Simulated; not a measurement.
# AcCl3: band edges against volume, part 2 of 3

Wanted: the band edges of AcCl3 over a range of volumes.

DFT LDA, scalar-relativistic, plane waves, PAW.

So far, gap on the ground-state mesh (eV): step 2 (run at the given cell) 4.93; step 3 (effective masses) 4.93.

The database entry behind the starting cell is an old determination (1948), so it need not match the best structure at ambient conditions.

## 4. Another volume, V/V0 1.05

Only what the input leaves free is relaxed, among it some of the cell's degrees of freedom.

The next volume of the series.

The cell differs from the one that the last finished run ended in (a 7.630 → 7.755 Å, b 7.630 → 7.755 Å, c 4.560 → 4.635 Å).

Contents of input.yaml:

```yaml
crystal:
  lattice:
    - [7.7551043017, 0.0, 0.0]
    - [-3.8775521509, 6.7161173343, 0.0]
    - [0.0, 0.0, 4.6347673871]
  atoms:
    - { symbol: Ac, position: [0.3333333333, 0.6666666667, 0.25] }
    - { symbol: Ac, position: [0.6666666667, 0.3333333333, 0.75] }
    - { symbol: Cl, position: [0.3956236281, 0.3092786032, 0.25] }
    - { symbol: Cl, position: [0.0863450249, 0.3956236281, 0.75] }
    - { symbol: Cl, position: [0.6907213968, 0.0863450249, 0.25] }
    - { symbol: Cl, position: [0.6043763719, 0.6907213968, 0.75] }
    - { symbol: Cl, position: [0.9136549751, 0.6043763719, 0.25] }
    - { symbol: Cl, position: [0.3092786032, 0.9136549751, 0.75] }
kpoints:
  mp_grid: { grid: [6, 6, 6] }
hamiltonian:
  xc: lda
scf:
  occupations: { method: gaussian, width: 0.02 }
output:
  forces: true
  stress: true
  eigenvalues: true
relax:
  adjacent_minimum: "off"
  f_tol: 0.001
  max_steps: 60
  cell: { stress_tol: 0.02, fix: [volume] }
```

Started as:

```console
$ dft run input.yaml --threads 4 --pin off --max-ram 9216MiB --backend cpu --events-out ev --progress --plain --runs-dir out
```

Numbers of over 12 decimals in the logs are rounded to 6 here.

The log of the run:

```text
[...]
Crystal: 8 atoms, lattice volume = 241.398 Å³
Basis set: ecut = 590 eV, 7807 PW (Γ)
Bands: 51, of which v1, the nominal top of the filled ones, is band 42 counted from 1 (41 counted from 0)
Symmetry: 12 space group operations
[...]
k-points: 32 of 216
[...]
- [0, 0, 4.525302]
  atoms:
    - { symbol: Ac, position: [0.333333, 0.666667, 0.25] }
    - { symbol: Ac, position: [0.666667, 0.333333, 0.75] }
    - { symbol: Cl, position: [0.403820, 0.317100, 0.25] }
    - { symbol: Cl, position: [0.086720, 0.403820, 0.75] }
    - { symbol: Cl, position: [0.682900, 0.086720, 0.25] }
    - { symbol: Cl, position: [0.596180, 0.682900, 0.75] }
    - { symbol: Cl, position: [0.913280, 0.596180, 0.25] }
    - { symbol: Cl, position: [0.317100, 0.913280, 0.75] }
[key lines of the parts left out:]
SCF converged after 5 iterations
Free energy (F): -37636.812232 eV
Fermi energy:    6.371071 eV
P = ⅓ Tr σ = -2.7889 GPa (-27.889 kbar)
```

Wall time 64 s (4 threads of Intel Xeon at 2.60GHz (Ice Lake), shared host); peak memory 1.5 GiB.

The steps of the relaxation:

```tsv
step	energy less that of the first step (eV)	largest force component (eV/Å)	pressure (GPa)	volume (Å³)
1	0.0000	0.2002	-4.00	241.40
2	-0.0546	0.0326	-2.79	241.40
3	-0.0572	0.0104	-2.76	241.40
4	-0.0576	0.0011	-2.79	241.40
5	-0.0576	0.0001	-2.79	241.40
6*	-0.0576	0.0001	-2.79	241.40
```

Relaxation steps marked * repeat the geometry before them on a plane-wave basis chosen anew for their cell, so energy and pressure can jump there.

Forces are held to the 12 operations that the run works with; a distortion that breaks them can't arise in this run.

```tsv
conventional cell, symmetrised	before	after	change
a (Å)	7.755	7.848	+1.2 %
b (Å)	7.755	7.848	+1.2 %
c (Å)	4.635	4.525	-2.4 %
volume (Å³/atom)	30.17	30.17	-0.0 %
```

The atoms that moved most (Å, as changes of fractional coordinates times the final cell):

```tsv
atom	dx	dy	dz	length
Cl5	-0.063	0.003	0.000	0.063
Cl8	0.063	-0.003	0.000	0.063
Cl3	0.034	0.053	0.000	0.063
Cl4	-0.029	0.056	0.000	0.063
Cl6	-0.034	-0.053	0.000	0.063
Cl7	0.029	-0.056	0.000	0.063
```

The relaxation ends with a largest force component of 8.8e-5 eV/Å.

## 5. Bands over the whole zone, V/V0 1.05

Transport needs the bands over the whole zone. They are solved at fixed density on 6×6×8 points, with empty bands.

Contents of input.yaml:

```yaml
crystal:
  lattice:
    - [7.8483401278, 0.0, 0.0]
    - [-3.9241700639, 6.7968619282, 0.0]
    - [0.0, 0.0, 4.5253023038]
  atoms:
    - { symbol: Ac, position: [0.3333333333, 0.6666666667, 0.25] }
    - { symbol: Ac, position: [0.6666666667, 0.3333333333, 0.75] }
    - { symbol: Cl, position: [0.4038199949, 0.3171004563, 0.25] }
    - { symbol: Cl, position: [0.0867195386, 0.4038199949, 0.75] }
    - { symbol: Cl, position: [0.6828995437, 0.0867195386, 0.25] }
    - { symbol: Cl, position: [0.5961800051, 0.6828995437, 0.75] }
    - { symbol: Cl, position: [0.9132804614, 0.5961800051, 0.25] }
    - { symbol: Cl, position: [0.3171004563, 0.9132804614, 0.75] }
kpoints:
  mp_grid: { grid: [6, 6, 6] }
  band_path:
    path:
      - [[0.0, 0.0, 0.0], [0.5, 0.0, 0.0], [0.33333333, 0.33333333, 0.0], [0.0, 0.0, 0.0], [0.0, 0.0, 0.5], [0.5, 0.0, 0.5], [0.33333333, 0.33333333, 0.5], [0.0, 0.0, 0.5]]
      - [[0.5, 0.0, 0.5], [0.5, 0.0, 0.0]]
      - [[0.33333333, 0.33333333, 0.5], [0.33333333, 0.33333333, 0.0]]
    npoints: 8
hamiltonian:
  xc: lda
scf:
  occupations: { method: gaussian, width: 0.01 }
  n_extra_bands: 14
output:
  eigenvalues: true
  boltztrap: { nscf_kmesh: [6, 6, 8] }
checkpoint:
  read: start.run
  write: ck
  compress: false
  write_wavefunctions: false
  write_every: 100000
```

The log of the run:

```text
[...]
Crystal: 8 atoms, lattice volume = 241.398 Å³
Basis set: ecut = 590 eV, 7817 PW (Γ)
Bands: 56, of which v1, the nominal top of the filled ones, is band 42 counted from 1 (41 counted from 0)
Symmetry: 12 space group operations
[...]
k-points: 32 of 216
[...]
SCF iter   3: F=-37636.812232 eV  HF=-37636.812232 eV  |F-HF|=1.60e-10  |Δ(HF+E_count)|=  1.09e-10  Δρ=2.74e-7  dr2=1.76e-10  ethr=1.00e-12  ⟨swp⟩=1.0  Hψ=3757  notcnv=0
SCF 1 converged in 3 iterations: F = -37636.812232 eV  dr2 = 1.76e-10
[...]
SCF converged after 3 iterations
Free energy (F): -37636.812232 eV
[...]
Internal energy: -37636.812232 eV  (E = F + TS)
E sigma→0 (E₀):  -37636.812232 eV
Fermi energy:    6.371036 eV
[...]
--- Band table (eV; the first three rows and the last of 32) ---
  k-point 0: bands = [... 38 lower, 3.5658, 3.7880, 3.8246, 3.8246, 8.8147, 9.3361, 9.3361, 9.4095, ... 10 higher]
  k-point 1: bands = [... 38 lower, 3.4355, 3.5336, 3.7175, 3.7175, 8.9652, 9.3370, 9.3370, 9.9128, ... 10 higher]
  k-point 2: bands = [... 38 lower, 3.2947, 3.4048, 3.6177, 3.6177, 9.3868, 9.5911, 9.5911, 10.0946, ... 10 higher]
  k-point 31: bands = [... 38 lower, 3.4390, 3.4390, 3.6395, 3.6395, 9.9597, 9.9597, 10.1772, 10.1772, ... 10 higher]
```

The job ended after 28 s (4 threads; peak memory 1.6 GiB; 1.8 min of CPU time).

Electronic bands along the path, in eV, zero at the Fermi level of the run; v1 is the highest filled band, c1 the lowest empty one:

```tsv
point	v4	v3	v2	v1	c1	c2	c3	c4
Γ	-2.81	-2.58	-2.55	-2.55	2.44	2.96	2.96	3.04
M	-3.08	-2.94	-2.78	-2.44	2.70	2.94	3.08	3.32
K	-3.09	-2.78	-2.63	-2.63	2.88	2.88	3.05	3.14
Γ	-2.81	-2.58	-2.55	-2.55	2.44	2.96	2.96	3.04
A	-2.84	-2.84	-2.84	-2.84	3.74	3.74	3.81	3.81
L	-2.86	-2.86	-2.73	-2.73	3.49	3.49	3.82	3.82
H	-2.93	-2.93	-2.73	-2.73	3.59	3.59	3.81	3.81
A	-2.84	-2.84	-2.84	-2.84	3.74	3.74	3.81	3.81
jump to L	-2.86	-2.86	-2.73	-2.73	3.49	3.49	3.82	3.82
M	-3.08	-2.94	-2.78	-2.44	2.70	2.94	3.08	3.32
jump to H	-2.93	-2.93	-2.73	-2.73	3.59	3.59	3.81	3.81
K	-3.09	-2.78	-2.63	-2.63	2.88	2.88	3.05	3.14
```

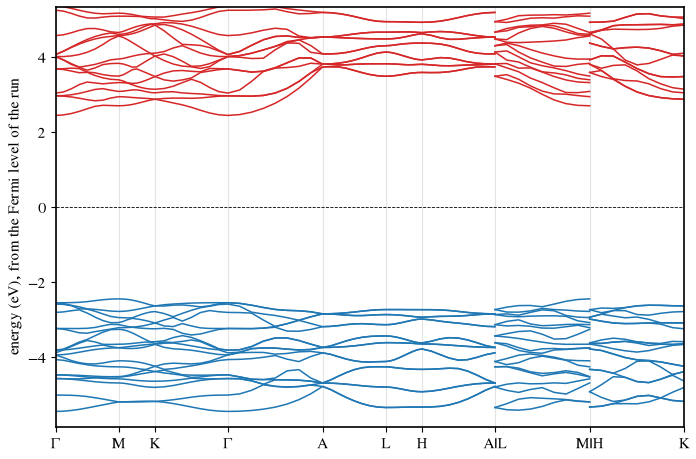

Electronic bands along the path; lines of filled and empty bands in two colours.

The path shows an indirect gap of 4.89 eV (valence top at M, conduction bottom at Γ). The least direct gap is 4.99 eV.

## 6. Curvature at the band edges, V/V0 1.05

input.yaml, the sections that differ from step 5:

```yaml
kpoints:
  mp_grid: { grid: [6, 6, 6] }
output:
  eigenvalues: true
  eigenstates:
    kpoints:
      - [0.0, 0.0, 0.0]
      - [0.009992817, -0.004996409, 0.0]
      - [0.0, 0.008654033, 0.0]
      - [0.0, 0.0, 0.005761794]
      - [0.007065989, 0.002586331, 0.0]
      - [0.007065989, -0.00965232, 0.0]
      - [0.007065989, -0.003532994, 0.004074203]
      - [0.007065989, -0.003532994, -0.004074203]
      [... 98 more points cut here ...]
# crystal, hamiltonian, scf, checkpoint: as in step 5
```

The log of the run:

```text
[...]
Crystal: 8 atoms, lattice volume = 241.398 Å³
Basis set: ecut = 590 eV, 7817 PW (Γ)
Bands: 56, of which v1, the nominal top of the filled ones, is band 42 counted from 1 (41 counted from 0)
Symmetry: 12 space group operations
[...]
k-points: 32 of 216
[...]
--- Band table (eV; the first three rows and the last of 32) ---
  k-point 0: bands = [... 38 lower, 3.5658, 3.7880, 3.8246, 3.8246, 8.8147, 9.3361, 9.3361, 9.4095, ... 10 higher]
  k-point 1: bands = [... 38 lower, 3.4355, 3.5336, 3.7175, 3.7175, 8.9652, 9.3370, 9.3370, 9.9128, ... 10 higher]
  k-point 2: bands = [... 38 lower, 3.2947, 3.4048, 3.6177, 3.6177, 9.3868, 9.5911, 9.5911, 10.0946, ... 10 higher]
  k-point 31: bands = [... 38 lower, 3.4390, 3.4390, 3.6395, 3.6395, 9.9597, 9.9597, 10.1772, 10.1772, ... 10 higher]
[key lines of the parts left out:]
SCF converged after 3 iterations
Free energy (F): -37636.812232 eV
Fermi energy:    6.371036 eV
```

The job ended after 34 s (4 threads; peak memory 2 GiB; 2.2 min of CPU time).

Principal masses from central differences at 0.008 and 0.03 1/Å; none where several bands meet, where no mass tensor could be fitted or where the gap at the point is too small for a parabola. Band extrema:

```tsv
band	point	k1	k2	k3	valleys in the zone	degeneracy	E - E_VBM (eV)	direct gap there (eV)	m1 (m_e)	m2 (m_e)	m3 (m_e)	DOS mass of one valley (m_e)	conductivity mass (m_e)	non-parabolicity (1/eV)
conduction	Γ	0	0	0	1	1	4.887	4.99	0.983	0.983	1.27	1.07	1.06	-
valence	M	0	-0.5	0	3	1	0	5.144	1.04	1.76	2.23	1.6	1.52	-
```

At V/V0 = 1.05 the gap is 4.89 eV, from M to Γ, against 4.93 eV (M to Γ) at 1.

## 7. Another volume, V/V0 1.025

The next volume of the series.

The cell differs from the one that the last finished run ended in (a 7.848 → 7.693 Å, b 7.848 → 7.693 Å, c 4.525 → 4.598 Å).

Contents of input.yaml:

```yaml
crystal:
  lattice:
    - [7.6930608094, 0.0, 0.0]
    - [-3.8465304047, 6.6623860938, 0.0]
    - [0.0, 0.0, 4.5976876595]
  atoms:
    - { symbol: Ac, position: [0.3333333333, 0.6666666667, 0.25] }
    - { symbol: Ac, position: [0.6666666667, 0.3333333333, 0.75] }
    - { symbol: Cl, position: [0.3956236281, 0.3092786032, 0.25] }
    - { symbol: Cl, position: [0.0863450249, 0.3956236281, 0.75] }
    - { symbol: Cl, position: [0.6907213968, 0.0863450249, 0.25] }
    - { symbol: Cl, position: [0.6043763719, 0.6907213968, 0.75] }
    - { symbol: Cl, position: [0.9136549751, 0.6043763719, 0.25] }
    - { symbol: Cl, position: [0.3092786032, 0.9136549751, 0.75] }
kpoints:
  mp_grid: { grid: [6, 6, 6] }
hamiltonian:
  xc: lda
scf:
  occupations: { method: gaussian, width: 0.02 }
output:
  forces: true
  stress: true
  eigenvalues: true
  write_density: true
  write_potential: true
  elf: true
  volumetric_format: npy
relax:
  adjacent_minimum: "off"
  f_tol: 0.001
  max_steps: 60
  cell: { stress_tol: 0.02, fix: [volume] }
```

The log of the run:

```text
[...]
Crystal: 8 atoms, lattice volume = 235.651 Å³
Basis set: ecut = 590 eV, 7687 PW (Γ)
Bands: 51, of which v1, the nominal top of the filled ones, is band 42 counted from 1 (41 counted from 0)
Symmetry: 12 space group operations
[...]
k-points: 32 of 216
[...]
- [0.0, 0.0, 4.510462]
  atoms:
    - { symbol: Ac, position: [0.333333, 0.666667, 0.25] }
    - { symbol: Ac, position: [0.666667, 0.333333, 0.75] }
    - { symbol: Cl, position: [0.399743, 0.313415, 0.25] }
    - { symbol: Cl, position: [0.086328, 0.399743, 0.75] }
    - { symbol: Cl, position: [0.686585, 0.086328, 0.25] }
    - { symbol: Cl, position: [0.600257, 0.686585, 0.75] }
    - { symbol: Cl, position: [0.913672, 0.600257, 0.25] }
    - { symbol: Cl, position: [0.313415, 0.913672, 0.75] }
[key lines of the parts left out:]
SCF converged after 5 iterations
Free energy (F): -37636.904009 eV
Fermi energy:    6.633773 eV
P = ⅓ Tr σ = -2.3161 GPa (-23.161 kbar)
```

Elapsed: 61 s, on 4 threads; peak memory 1.4 GiB; 3.9 min of CPU time.

Step by step:

```tsv
step	energy less that of the first step (eV)	largest force component (eV/Å)	pressure (GPa)	volume (Å³)
1	0.0000	0.1051	-3.03	235.65
2	-0.0210	0.0249	-2.29	235.65
3	-0.0228	0.0096	-2.29	235.65
4	-0.0229	0.0023	-2.32	235.65
5	-0.0229	0.0001	-2.32	235.65
6*	-0.0229	0.0001	-2.32	235.65
```

Relaxation steps marked * repeat the geometry before them on a plane-wave basis chosen anew for their cell, so energy and pressure can jump there.

The run keeps the 12 symmetry operations that it works with, so distortions that break them were not tested.

```tsv
conventional cell, symmetrised	before	after	change
a (Å)	7.693	7.767	+1.0 %
b (Å)	7.693	7.767	+1.0 %
c (Å)	4.598	4.510	-1.9 %
volume (Å³/atom)	29.46	29.46	-0.0 %
```

The atoms that moved most (Å, as changes of fractional coordinates times the final cell):

```tsv
atom	dx	dy	dz	length
Cl7	0.016	-0.028	0.000	0.032
Cl4	-0.016	0.028	0.000	0.032
Cl5	-0.032	0.000	0.000	0.032
Cl8	0.032	0.000	0.000	0.032
Cl6	-0.016	-0.028	0.000	0.032
Cl3	0.016	0.028	0.000	0.032
```

The relaxation ends with a largest force component of 8.2e-5 eV/Å.

## 8. Band mesh and path, V/V0 1.025

Contents of input.yaml:

```yaml
crystal:
  lattice:
    - [7.7670905391, 0.0, 0.0]
    - [-3.8835452696, 6.7264977204, 0.0]
    - [0.0, 0.0, 4.5104623269]
  atoms:
    - { symbol: Ac, position: [0.3333333333, 0.6666666667, 0.25] }
    - { symbol: Ac, position: [0.6666666667, 0.3333333333, 0.75] }
    - { symbol: Cl, position: [0.3997433926, 0.3134151329, 0.25] }
    - { symbol: Cl, position: [0.0863282597, 0.3997433926, 0.75] }
    - { symbol: Cl, position: [0.6865848671, 0.0863282597, 0.25] }
    - { symbol: Cl, position: [0.6002566074, 0.6865848671, 0.75] }
    - { symbol: Cl, position: [0.9136717403, 0.6002566074, 0.25] }
    - { symbol: Cl, position: [0.3134151329, 0.9136717403, 0.75] }
kpoints:
  mp_grid: { grid: [6, 6, 6] }
  band_path:
    path:
      - [[0.0, 0.0, 0.0], [0.5, 0.0, 0.0], [0.33333333, 0.33333333, 0.0], [0.0, 0.0, 0.0], [0.0, 0.0, 0.5], [0.5, 0.0, 0.5], [0.33333333, 0.33333333, 0.5], [0.0, 0.0, 0.5]]
      - [[0.5, 0.0, 0.5], [0.5, 0.0, 0.0]]
      - [[0.33333333, 0.33333333, 0.5], [0.33333333, 0.33333333, 0.0]]
    npoints: 8
hamiltonian:
  xc: lda
scf:
  occupations: { method: gaussian, width: 0.01 }
  n_extra_bands: 14
output:
  eigenvalues: true
  boltztrap: { nscf_kmesh: [6, 6, 8] }
checkpoint:
  read: start.run
  write: ck
  compress: false
  write_wavefunctions: false
  write_every: 100000
```

The log of the run:

```text
[...]
Crystal: 8 atoms, lattice volume = 235.651 Å³
Basis set: ecut = 590 eV, 7673 PW (Γ)
Bands: 56, of which v1, the nominal top of the filled ones, is band 42 counted from 1 (41 counted from 0)
Symmetry: 12 space group operations
[...]
k-points: 32 of 216
[...]
--- Band table (eV; the first three rows and the last of 32) ---
  k-point 0: bands = [... 38 lower, 3.7927, 4.0742, 4.1095, 4.1095, 9.0735, 9.6466, 9.6466, 9.7612, ... 10 higher]
  k-point 1: bands = [... 38 lower, 3.7025, 3.7565, 3.9913, 3.9913, 9.2334, 9.6389, 9.6389, 10.2545, ... 10 higher]
  k-point 2: bands = [... 38 lower, 3.5495, 3.6166, 3.8703, 3.8703, 9.6728, 9.8861, 9.8861, 10.3814, ... 10 higher]
  k-point 31: bands = [... 38 lower, 3.6958, 3.6958, 3.8998, 3.8998, 10.3234, 10.3234, 10.4937, 10.4937, ... 10 higher]
[key lines of the parts left out:]
SCF converged after 3 iterations
Free energy (F): -37636.904009 eV
Fermi energy:    6.633738 eV
```

Wall time 28 s (4 threads); peak memory 1.5 GiB.

Electronic bands along the path, in eV, zero at the Fermi level of the run; v1 is the highest filled band, c1 the lowest empty one:

```tsv
point	v4	v3	v2	v1	c1	c2	c3	c4
Γ	-2.84	-2.56	-2.52	-2.52	2.44	3.01	3.01	3.13
M	-3.08	-2.94	-2.78	-2.44	2.74	2.97	3.12	3.37
K	-3.09	-2.76	-2.63	-2.63	2.94	2.94	3.07	3.14
Γ	-2.84	-2.56	-2.52	-2.52	2.44	3.01	3.01	3.13
A	-2.85	-2.85	-2.85	-2.85	3.79	3.79	3.84	3.84
L	-2.87	-2.87	-2.73	-2.73	3.54	3.54	3.92	3.92
H	-2.94	-2.94	-2.73	-2.73	3.69	3.69	3.86	3.86
A	-2.85	-2.85	-2.85	-2.85	3.79	3.79	3.84	3.84
jump to L	-2.87	-2.87	-2.73	-2.73	3.54	3.54	3.92	3.92
M	-3.08	-2.94	-2.78	-2.44	2.74	2.97	3.12	3.37
jump to H	-2.94	-2.94	-2.73	-2.73	3.69	3.69	3.86	3.86
K	-3.09	-2.76	-2.63	-2.63	2.94	2.94	3.07	3.14
```

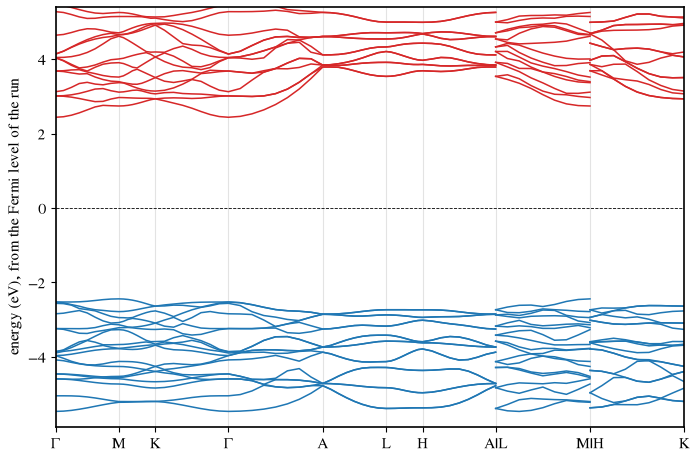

Electronic bands along the path; lines of filled and empty bands in two colours.

On this path the gap is indirect, 4.88 eV, with the valence top at M and the conduction bottom at Γ. The least direct gap is 4.96 eV.

## 9. Curvature at the band edges, V/V0 1.025

input.yaml, the sections that differ from step 8:

```yaml
kpoints:
  mp_grid: { grid: [6, 6, 6] }
output:
  eigenvalues: true
  eigenstates:
    kpoints:
      - [0.0, 0.0, 0.0]
      - [0.009889367, -0.004944683, 0.0]
      - [0.0, 0.008564443, 0.0]
      - [0.0, 0.0, 0.005742899]
      - [0.006992838, 0.002559556, 0.0]
      - [0.006992838, -0.009552395, 0.0]
      - [0.006992838, -0.003496419, 0.004060843]
      - [0.006992838, -0.003496419, -0.004060843]
      [... 98 more points cut here ...]
# crystal, hamiltonian, scf, checkpoint: as in step 8
```

The log of the run:

```text
[...]
Crystal: 8 atoms, lattice volume = 235.651 Å³
Basis set: ecut = 590 eV, 7673 PW (Γ)
Bands: 56, of which v1, the nominal top of the filled ones, is band 42 counted from 1 (41 counted from 0)
Symmetry: 12 space group operations
[...]
k-points: 32 of 216
[...]
--- Band table (eV; the first three rows and the last of 32) ---
  k-point 0: bands = [... 38 lower, 3.7927, 4.0742, 4.1095, 4.1095, 9.0735, 9.6466, 9.6466, 9.7612, ... 10 higher]
  k-point 1: bands = [... 38 lower, 3.7025, 3.7565, 3.9913, 3.9913, 9.2334, 9.6389, 9.6389, 10.2545, ... 10 higher]
  k-point 2: bands = [... 38 lower, 3.5495, 3.6166, 3.8703, 3.8703, 9.6728, 9.8861, 9.8861, 10.3814, ... 10 higher]
  k-point 31: bands = [... 38 lower, 3.6958, 3.6958, 3.8998, 3.8998, 10.3234, 10.3234, 10.4937, 10.4937, ... 10 higher]
[key lines of the parts left out:]
SCF converged after 3 iterations
Free energy (F): -37636.904009 eV
Fermi energy:    6.633738 eV
```

Run time: 35 s. Hardware: 4 threads; peak memory 1.9 GiB; 2.3 min of CPU time.

Principal masses from central differences at 0.008 and 0.03 1/Å; none where several bands meet, where no mass tensor could be fitted or where the gap at the point is too small for a parabola. Band extrema:

```tsv
band	point	k1	k2	k3	valleys in the zone	degeneracy	E - E_VBM (eV)	direct gap there (eV)	m1 (m_e)	m2 (m_e)	m3 (m_e)	DOS mass of one valley (m_e)	conductivity mass (m_e)	non-parabolicity (1/eV)
conduction	Γ	0	0	0	1	1	4.88	4.964	0.903	0.903	1.2	0.992	0.984	-
valence	M	0	-0.5	0	3	1	0	5.182	1.05	1.63	2.44	1.61	1.51	-
```

At V/V0 = 1.025 the gap is 4.88 eV, from M to Γ, against 4.89 eV (M to Γ) at 1.05.

(Part 2 of 3 ends here.)

[Launcher and loader lines and one remark on files are left out of these logs.]

[Logs are printed without paths, hosts, clocks, repeated set-up lines and the standing remarks that a program may print on its own settings, such as how far it seeks lower states.]

[Hosts, paths, dates, database ids (printed as entryN), source tags and the programs' standing remarks are cut or masked in the printed files.]
